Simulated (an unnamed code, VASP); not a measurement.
# GaSb: VASP beside the unnamed code

Aim: how closely do two programs agree when they are given the same cell, functional and k mesh? The cell is taken from a series of VASP runs on this material, whose earlier steps may have relaxed, scaled or displaced it; both programs get it as it stands. Valence electrons are named where the data sets of a main pair hold unlike numbers.

Calculated with the unnamed code; plane waves, with VASP 6.6.1 beside it; band structure at LDA and single point at LDA.

**1. The structure**

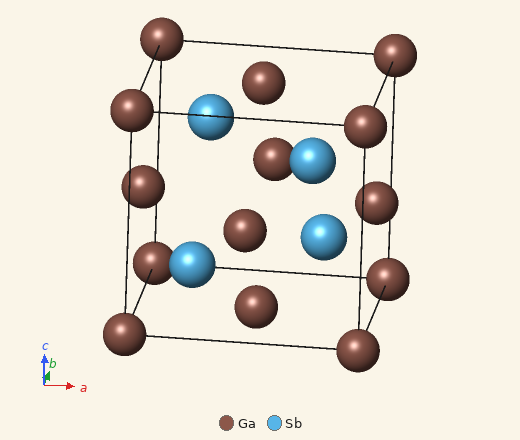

The cell as given, slightly off an axis (gallium brown, antimony blue). This picture shows the conventional cell, with its axes. Some periodic images of atoms are drawn too.

**2. VASP: band structure, LDA**

Levels along a path test the potential and the projectors away from the mesh points.

Lines of VASP's logs that name or quote its potential files are left out.

File INCAR:

```
SYSTEM = GaSb
PREC = Accurate
ENCUT = 400
EDIFF = 1E-06
NELM = 100
ISMEAR = 0
SIGMA = 0.05
LREAL = .FALSE.
ALGO = Normal
GGA = CA
NBANDS = 21
LORBIT = 11
LWAVE = .FALSE.
LCHARG = .FALSE.
KPAR = 2
```

File POSCAR:

```
GaSb
1.0
    0.0000000000      3.0255603118      3.0255603118
    3.0255603118      0.0000000000      3.0255603118
    3.0255603118      3.0255603118      0.0000000000
Ga Sb
1 1
Direct
    0.0000000000      0.0000000000      0.0000000000
    0.7500000000      0.7500000000      0.7500000000
```

File KPOINTS:

```
Automatic mesh
0
Gamma
8 8 8
0 0 0
```

File KPOINTS_OPT:

```
Line mode
16
Line-mode
Reciprocal
  0.00000000   0.00000000   0.00000000 GAMMA
  0.50000000   0.00000000   0.50000000 X

  0.50000000   0.00000000   0.50000000 X
  0.50000000   0.25000000   0.75000000 W

  0.50000000   0.25000000   0.75000000 W
  0.37500000   0.37500000   0.75000000 K

  0.37500000   0.37500000   0.75000000 K
  0.00000000   0.00000000   0.00000000 GAMMA

  0.00000000   0.00000000   0.00000000 GAMMA
  0.50000000   0.50000000   0.50000000 L

  0.50000000   0.50000000   0.50000000 L
  0.62500000   0.25000000   0.62500000 U

  0.62500000   0.25000000   0.62500000 U
  0.50000000   0.25000000   0.75000000 W

  0.50000000   0.25000000   0.75000000 W
  0.50000000   0.50000000   0.50000000 L

  0.50000000   0.50000000   0.50000000 L
  0.37500000   0.37500000   0.75000000 K

  0.62500000   0.25000000   0.62500000 U
  0.50000000   0.00000000   0.50000000 X
```

The projector-augmented-wave data sets are Ga_d and Sb (LDA family, release 64).

Run with:

```
$ mpirun -np 2 vasp_std
```

Numbers of over 12 decimals in the logs are rounded to 6 here.

The log of the run:

```text
[banner, memory and clock lines left out]
running    2 mpi-ranks, on    1 nodes
 distrk:  each k-point on    1 cores,    2 groups
 distr:  one band on    1 cores,    1 groups

 POSCAR found type information on POSCAR GaSb
 POSCAR found :  2 types and       2 ions
 LDA part: xc-table for (Slater(with rela. corr.)+CA(PZ))
 , standard interpolation
 POSCAR, INCAR and KPOINTS ok, starting setup
 FFT: planning ... GRIDC
 FFT: planning ... GRID_SOFT
 FFT: planning ... GRID
 WAVECAR not read
 entering main loop
       N       E                     dE             d eps       ncg     rms          rms(c)
DAV:   1     0.944531317022E+02    0.94453E+02   -0.70215E+03  1282   0.931E+02
DAV:   2     0.109571782589E+01   -0.93357E+02   -0.88314E+02  1294   0.260E+02
DAV:   3    -0.859201969696E+01   -0.96877E+01   -0.96269E+01  1475   0.611E+01
DAV:   4    -0.879151178668E+01   -0.19949E+00   -0.19941E+00  1434   0.962E+00
DAV:   5    -0.879541929995E+01   -0.39075E-02   -0.39074E-02  1492   0.128E+00    0.345E+00
DAV:   6    -0.870324266743E+01    0.92177E-01   -0.56512E-02  1740   0.319E+00    0.197E+00
DAV:   7    -0.866601751451E+01    0.37225E-01   -0.40241E-02  1454   0.132E+00    0.312E-01
DAV:   8    -0.866576917478E+01    0.24834E-03   -0.47564E-03  1388   0.597E-01    0.120E-01
DAV:   9    -0.866585214866E+01   -0.82974E-04   -0.36366E-04  1546   0.138E-01    0.483E-02
DAV:  10    -0.866583981049E+01    0.12338E-04   -0.22297E-05  1480   0.427E-02    0.128E-02
DAV:  11    -0.866584186441E+01   -0.20539E-05   -0.34844E-06  1436   0.117E-02    0.762E-03
DAV:  12    -0.866584179845E+01    0.65954E-07   -0.20497E-07   924   0.357E-03
   1 F= -.86658418E+01 E0= -.86658144E+01  d E =-.548092E-04
 Start KPOINTS_OPT (optional k-point list driver)
k-point batch [1-29\160]
       N       E                     dE             ncg
DAV:   1     0.723604291444E+02   -0.11412E+05     1282
DAV:   2    -0.263867549872E+04   -0.27110E+04     1299
DAV:   3    -0.291774853172E+04   -0.27907E+03     1495
DAV:   4    -0.292353593798E+04   -0.57874E+01     1496
DAV:   5    -0.292363887716E+04   -0.10294E+00     1489
DAV:   6    -0.292364320040E+04   -0.43232E-02     1772
DAV:   7    -0.292364326046E+04   -0.60058E-04     1538
DAV:   8    -0.292364326190E+04   -0.14340E-05     1263
DAV:   9    -0.292364326197E+04   -0.74658E-07      975
[...]
k-point batch [146-160\160]
       N       E                     dE             ncg
DAV:   1     0.708140708731E+04   -0.80412E+04      655
DAV:   2     0.562046028793E+04   -0.14609E+04      683
DAV:   3     0.546444413693E+04   -0.15602E+03      826
DAV:   4     0.546124758718E+04   -0.31965E+01      790
DAV:   5     0.546119431435E+04   -0.53273E-01      791
DAV:   6     0.546119166669E+04   -0.26477E-02      908
DAV:   7     0.546119164377E+04   -0.22927E-04      810
DAV:   8     0.546119164251E+04   -0.12616E-05      663
DAV:   9     0.546119164248E+04   -0.24233E-07      516
```

From OUTCAR (step 2):

```text
ion  position               nearest neighbor table
   1  0.000  0.000  0.000-   2 2.62   2 2.62   2 2.62   2 2.62
   2  0.750  0.750  0.750-   1 2.62   1 2.62   1 2.62   1 2.62

  LATTYP: Found a face centered cubic cell.
 ALAT       =     6.0511206236

 Subroutine GETGRP returns: Found 24 space group operations
 (whereof 24 operations were pure point group operations)

The static configuration has the point symmetry T_d .

 Found     29 irreducible k-points:

   k-points           NKPTS =     29   k-points in BZ     NKDIM =     29   number of bands    NBANDS=     21

   dimension x,y,z NGX =    28 NGY =   28 NGZ =   28
   dimension x,y,z NGXF=    56 NGYF=   56 NGZF=   56

   ENCUT  =  400.0 eV  29.40 Ry    5.42 a.u.   6.98  6.98  6.98*2*pi/ulx,y,z

   NELECT =      18.0000    total number of electrons

 k-points in reciprocal lattice and weights: Automatic mesh
   0.00000000  0.00000000  0.00000000       0.002
   0.12500000  0.00000000  0.00000000       0.016
   0.25000000  0.00000000  0.00000000       0.016
   0.37500000  0.00000000  0.00000000       0.016
   0.50000000  0.00000000  0.00000000       0.008
   0.12500000  0.12500000  0.00000000       0.012
   0.25000000  0.12500000  0.00000000       0.047
   0.37500000  0.12500000  0.00000000       0.047
   0.50000000  0.12500000  0.00000000       0.047
[...]
-0.37500000  0.50000000  0.12500000       0.023
  -0.25000000  0.50000000  0.25000000       0.012

 average (electrostatic) potential at core
       1 -66.5907       2 -88.3456

 E-fermi :   5.0911

 k-point     1 :       0.0000    0.0000    0.0000
  band No.  band energies     occupation
    ...
      5     -10.1338      2.00000
      6      -6.7245      2.00000
      7       5.0262      1.93362
      8       5.0262      1.93362
      9       5.0262      1.93362
     10       5.1365      0.19914
     11       7.7648      0.00000
     12       7.7648      0.00000
     13       7.7648      0.00000
     14      10.6651      0.00000
    ...

 k-point     2 :       0.1250    0.0000    0.0000
  band No.  band energies     occupation
    ...
      5     -10.1341      2.00000
      6      -6.5581      2.00000
      7       2.9862      2.00000
      8       4.7576      2.00000
      9       4.7576      2.00000
     10       6.0811      0.00000
     11       8.1251      0.00000
     12       8.1251      0.00000
     13       8.4437      0.00000
     14      11.5399      0.00000
    ...

 k-point     3 :       0.2500    0.0000    0.0000
  band No.  band energies     occupation
    ...
      5     -10.1344      2.00000
      6      -6.0832      2.00000
      7       0.8955      2.00000
      8       4.2879      2.00000
      9       4.2879      2.00000
     10       5.8123      0.00000
     11       8.6502      0.00000
     12       8.6502      0.00000
     13      10.2551      0.00000
     14      12.0809      0.00000
    ...

  Total       -0.0201870     -0.0201870     -0.0201870      0.0000000      0.0000000      0.0000000
  in kB       -0.5838947     -0.5838947     -0.5838947      0.0000000      0.0000000      0.0000000
  external PRESSURE =      -0.5838947 kB  Pullay stress =       0.0000000 kB

  energy-cutoff  :      400.00
  volume of cell :       55.39
      direct lattice vectors                 reciprocal lattice vectors
     0.000000000  3.025560312  3.025560312    -0.165258646  0.165258646  0.165258646
     3.025560312  0.000000000  3.025560312     0.165258646 -0.165258646  0.165258646
     3.025560312  3.025560312  0.000000000     0.165258646  0.165258646 -0.165258646

 POSITION                                       TOTAL-FORCE (eV/Angst)
 -----------------------------------------------------------------------------------
      0.00000      0.00000      0.00000        -0.000000     -0.000000     -0.000000
      4.53834      4.53834      4.53834         0.000000      0.000000      0.000000
 -----------------------------------------------------------------------------------
    total drift:                               -0.000001     -0.000001     -0.000001

  FREE ENERGIE OF THE ION-ELECTRON SYSTEM (eV)
  ---------------------------------------------------
  free  energy   TOTEN  =        -8.6658417985 eV

  energy  without entropy=       -8.6657869893  energy(sigma->0) =       -8.66581439

 total charge
# of ion       s       p       d       tot
------------------------------------------
    1        0.918   0.800   9.966  11.685
    2        1.135   1.366   0.031   2.531
--------------------------------------------------
tot          2.053   2.166   9.997  14.216

[... 3 further parts left out ...]
```

The run ends at a pressure of -0.06 GPa.

**3. The unnamed code: band structure, LDA**

The unnamed code runs on its default PAW (the set named soft_2) files.

The same cell, functional (in two slightly different forms), mesh and smearing now go to the unnamed code, which takes its cutoff from its data sets.

File input.yaml:

```yaml
crystal:
  lattice:
    - [0.0, 3.0255603118, 3.0255603118]
    - [3.0255603118, 0.0, 3.0255603118]
    - [3.0255603118, 3.0255603118, 0.0]
  atoms:
    - { symbol: Ga, position: [0.0, 0.0, 0.0] }
    - { symbol: Sb, position: [0.75, 0.75, 0.75] }
hamiltonian:
  xc: lda
  pseudopotentials: { kind: paw }
kpoints:
  mp_grid: { grid: [8, 8, 8] }
  band_path:
    path:
      - [0.0, 0.0, 0.0]
      - [0.16667, 0.0, 0.16667]
      - [0.33333, 0.0, 0.33333]
      - [0.5, 0.0, 0.5]
      - [0.5, 0.08333, 0.58333]
      - [0.5, 0.18333, 0.68333]
      - [0.5, 0.25, 0.75]
      - [0.45, 0.3, 0.75]
      - [0.40833, 0.34167, 0.75]
      - [0.35, 0.35, 0.7]
      - [0.225, 0.225, 0.45]
      - [0.075, 0.075, 0.15]
      - [0.03333, 0.03333, 0.03333]
      - [0.23333, 0.23333, 0.23333]
      - [0.4, 0.4, 0.4]
      - [0.51667, 0.46667, 0.51667]
      - [0.55833, 0.38333, 0.55833]
      - [0.60833, 0.28333, 0.60833]
      - [0.60833, 0.25, 0.64167]
      - [0.55833, 0.25, 0.69167]
      - [0.51667, 0.25, 0.73333]
      - [0.5, 0.3, 0.7]
      - [0.5, 0.38333, 0.61667]
      - [0.5, 0.48333, 0.51667]
      - [0.475, 0.475, 0.55]
      - [0.425, 0.425, 0.65]
      - [0.38333, 0.38333, 0.73333]
      - [0.59167, 0.18333, 0.59167]
      - [0.55, 0.1, 0.55]
      - [0.5, 0.0, 0.5]
    npoints: 1
scf:
  occupations: { method: gaussian, width: 0.05 }
  n_extra_bands: 7
output:
  forces: true
  stress: true
  eigenvalues: true
```

Run with:

```
$ dft run input.yaml --threads 2 --pin off --max-ram 4608MiB --backend cpu --events-out ev --progress --plain --runs-dir out
```

The log of the run:

```text
scf.n_extra_bands = 7 over 14 filled bands (N_el = 28.0): the run solves 21 bands
Engine: dft, aarch64-unknown-linux-gnu
Pseudopotentials: kind: paw
Pseudopotential: Ga, paw, valence charge 13, recommended cutoff 420 eV (normal), Ga.paw
Pseudopotential: Sb, paw, valence charge 15, recommended cutoff 420 eV (normal), Sb.paw
Functional definition: SPW92
  exchange = slater_x
  correlation = pw_c
Crystal: 2 atoms, lattice volume = 55.392 Å³
Basis set: ecut = 420 eV, 1067 PW (Γ)
Bands: 21, of which v1, the nominal top of the filled ones, is band 14 counted from 1 (13 counted from 0)
Symmetry: 24 space group operations
Space group: F-43m (ITA 216), of the structure as read, at distance tolerance 3.8e-5 Å
k-points: 29 of 512 (time reversal used)
Non-local potential: Ga, projectors of the file, l = 0: 2, l = 1: 2, l = 2: 3, l = 3: 1
Non-local potential: Sb, projectors of the file, l = 0: 2, l = 1: 2, l = 2: 2, l = 3: 2
PAW form: soft (Blöchl's): semilocal exchange-correlation on the pseudo side does not see the compensation charge
PAW frozen core: Ga, regenerated for the run's functional, and the local potential with it (the file was generated under x = pbe(κ = 0.804, μ = 0.219515), c = pbe(β = 0.066725))
PAW frozen core: Sb, regenerated for the run's functional, and the local potential with it (the file was generated under x = pbe(κ = 0.804, μ = 0.219515), c = pbe(β = 0.066725))
PAW one-centre angular grid: Ga, 590 points (default); XC on 64 Gauss nodes
PAW one-centre angular grid: Sb, 590 points (default); XC on 64 Gauss nodes
Initial density: superposition of atomic densities (neutral atoms: chi_scale 0, normalization atom), corrected by the library's trained network
Initial wavefunctions: pseudopotential atomic-orbital guess
Functional: x = slater, c = lda
SCF iter   1: F=—  HF=-10043.049460 eV  |F-HF|=—  |Δ(HF+E_count)|=         —  Δρ=5.55e-3  dr2=7.85e-3  ethr=1.77e-3  ⟨swp⟩=6.2  Hψ=3253  notcnv=0
preconditioner: auto → Kerker (q_TF=auto, 2.435 Å⁻¹)  [metal: Δε(μ)=0.043 eV  Ē_g=16.929 eV  σ=0.050 eV  W_gap=0.42  n_scr=14 (ndim 8)  ℏωp=21.2 eV  f_vac=0.085  D(μ)=0.12/eV (n_scr^D=0)]
SCF iter   2: F=—  HF=-10043.046330 eV  |F-HF|=—  |Δ(HF+E_count)|=   3.13e-3  Δρ=3.27e-3  dr2=2.97e-3  ethr=2.80e-5  ⟨swp⟩=2.2  Hψ=1033  notcnv=0  defer=6
SCF iter   3: F=—  HF=-10043.045805 eV  |F-HF|=—  |Δ(HF+E_count)|=   5.25e-4  Δρ=6.46e-4  dr2=1.71e-4  ethr=1.06e-5  ⟨swp⟩=2.2  Hψ=937  notcnv=0  defer=6
SCF iter   4: F=—  HF=-10043.045756 eV  |F-HF|=—  |Δ(HF+E_count)|=   4.91e-5  Δρ=2.50e-4  dr2=5.16e-5  ethr=6.12e-7  ⟨swp⟩=2.0  Hψ=944  notcnv=0  defer=6
SCF iter   5: F=—  HF=-10043.045752 eV  |F-HF|=—  |Δ(HF+E_count)|=   4.06e-6  Δρ=1.22e-4  dr2=1.27e-5  ethr=1.84e-7  ⟨swp⟩=2.3  Hψ=953  notcnv=0  defer=6
SCF iter   6: F=—  HF=-10043.045754 eV  |F-HF|=—  |Δ(HF+E_count)|=   2.78e-6  Δρ=4.68e-5  dr2=1.73e-6  ethr=4.53e-8  ⟨swp⟩=2.0  Hψ=714  notcnv=0  defer=6
SCF iter   7: F=—  HF=-10043.045755 eV  |F-HF|=—  |Δ(HF+E_count)|=   8.14e-8  Δρ=5.07e-5  dr2=8.65e-7  ethr=6.18e-9  ⟨swp⟩=2.0  Hψ=799  notcnv=0  defer=6
SCF iter   8: F=-10043.045754 eV  HF=-10043.045754 eV  |F-HF|=3.97e-8  |Δ(HF+E_count)|=   5.54e-7  Δρ=9.88e-6  dr2=4.15e-8  ethr=3.57e-10  ⟨swp⟩=7.8  Hψ=3310  notcnv=0
SCF 1 converged in 8 iterations: F = -10043.045754 eV  dr2 = 4.15e-8
  greatest PAW one-centre occupation: 0.998 electrons in one spin orbital (limit 2), on the Sb atom at site 1 (counted from 0), in its partial waves of l = 2
NSCF: frozen V_eff on 30 k-points
SCF converged after 8 iterations
Free energy (F): -10043.045754 eV
Harris-Foulkes:  -10043.045754 eV  (|F-HF|=3.97e-8)
Internal energy: -10043.045622 eV  (E = F + TS)
E sigma→0 (E₀):  -10043.045688 eV
Entropy (-TS):   -0.000132 eV (-0.066 meV/atom)
Fermi energy:    7.864249 eV
--- Per-component energies (eV) ---
  E_band       = -260.374058
  E_kinetic    = 325.629075
  E_local      = -3878.935101  (includes V_loc(G=0)·N_el)
  E_nonlocal   = 793.277400
  E_hartree    = 1783.103685
  E_xc         = -207.000000
  E_vxc        = -156.357546  (∫ρ·V_xc dr)
  E_paw        = -6339.924942  (= ΣΔE_a)
  E_vpaw       = -910.207032  (= ΣTr[D̂ρ^β])
  E_aug_tail   = -0.000125  (compensation charges beyond the density's cutoff)
  E_ewald      = -2521.482918
  E_core_change = 2.287303  (= ΣΔE_core)
  E_smearing   = -0.000132  (= −TS)
  E_closure    = 0.000000  (closes the sum)
  Σ components = -10043.045754   (vs F -10043.045754, Δ=0.00e0)
--- Forces (eV/Å), atoms counted from 1 ---
  atom   1  Ga    -0.00000000     0.00000000    -0.00000000
  atom   2  Sb     0.00000000    -0.00000000    -0.00000000
  max |Σ_I F_I| component: 4.63e-17 eV/Å
--- Stress (GPa, compression-positive) ---
       -0.081507       0.000000      -0.000000
       -0.000000      -0.081507       0.000000
        0.000000       0.000000      -0.081507
  P = ⅓ Tr σ = -0.0815 GPa (-0.815 kbar)
--- Band table (eV; the first three rows and the last of 29) ---
  k-point 0: bands = [... 10 lower, -3.9480, 7.8219, 7.8219, 7.8219, 7.8781, 10.5871, 10.5871, 10.5871, ... 3 higher]
  k-point 1: bands = [... 10 lower, -3.7819, 5.7657, 7.5552, 7.5552, 8.8551, 10.9477, 10.9477, 11.2504, ... 3 higher]
  k-point 2: bands = [... 10 lower, -3.3083, 3.6839, 7.0876, 7.0876, 8.5930, 11.4763, 11.4763, 13.0542, ... 3 higher]
  k-point 28: bands = [... 10 lower, -1.3394, 0.9712, 4.3153, 4.5402, 11.5601, 12.1023, 12.2452, 12.5442, ... 3 higher]
```

Run time: 7.3 s. Hardware: 2 threads of Arm Neoverse N1, shared host; peak memory 0.33 GiB; 12 s of CPU time.

The column dr2 measures how far the density is from self-consistency, as an energy; F and HF (Harris–Foulkes) agree once it is small.

(Part 1 of 2 ends here.)

[Lines on the potential files, build, host, timing and source positions are cut from VASP's logs without a mark.]

[Logs are printed without paths, hosts, clocks, repeated set-up lines and the standing remarks that a program may print on its own settings, such as how far it seeks lower states.]

[Hosts, paths, dates, database ids (printed as entryN), source tags and the programs' standing remarks are cut or masked in the printed files.]
